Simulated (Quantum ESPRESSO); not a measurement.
# MnH₂O₂: moments and energy under compression and expansion

Pyrochroite (MnH₂O₂) in the trigonal space group P3̄m1; a = 3.250 Å and c = 4.480 Å. Three magnetic states were followed over a range of volumes, computed with PBE+U in Quantum ESPRESSO (a plane-wave cutoff of 544 eV and 8 × 8 × 8 k-points), with U = 4 eV on Mn d; the cell was scaled and nothing relaxed.

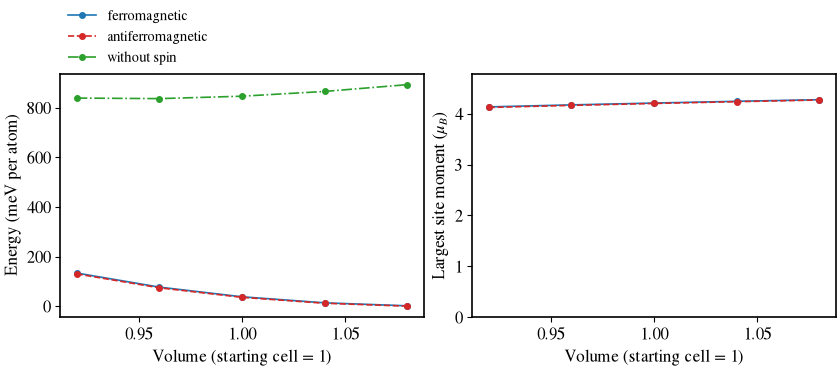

In the antiferromagnetic state all 2 magnetic neighbours at 4.48 Å are antiparallel. Of the states tried, the antiferromagnetic one is lowest at every volume. In the antiferromagnetic state the largest moment grows from 4.12 to 4.27 μB as the cell expands from 0.92 to 1.08. This is the order of the calculation; it isn't set against experiment here.

Wall times in the study that this comes from, which may hold more runs than are used here (Quantum ESPRESSO's pw.x, SCF, MnH2O2, cutoff 544.2 eV), all on 2 MPI ranks of Intel Xeon 6975P-C (Granite Rapids), shared host:

| level | atoms | k-mesh | runs | wall time |
| --- | --- | --- | --- | --- |
| PBE+U, spin-polarised | 5 | 8×8×8 | 5 | 24 to 27 s each |
| PBE+U, spin-polarised | 10 | 8×4×8 | 5 | 2.5 to 2.7 min each |
| PBE+U | 5 | 8×8×8 | 5 | 12 to 16 s each |

[This study's Quantum ESPRESSO runs used version 7.5.]
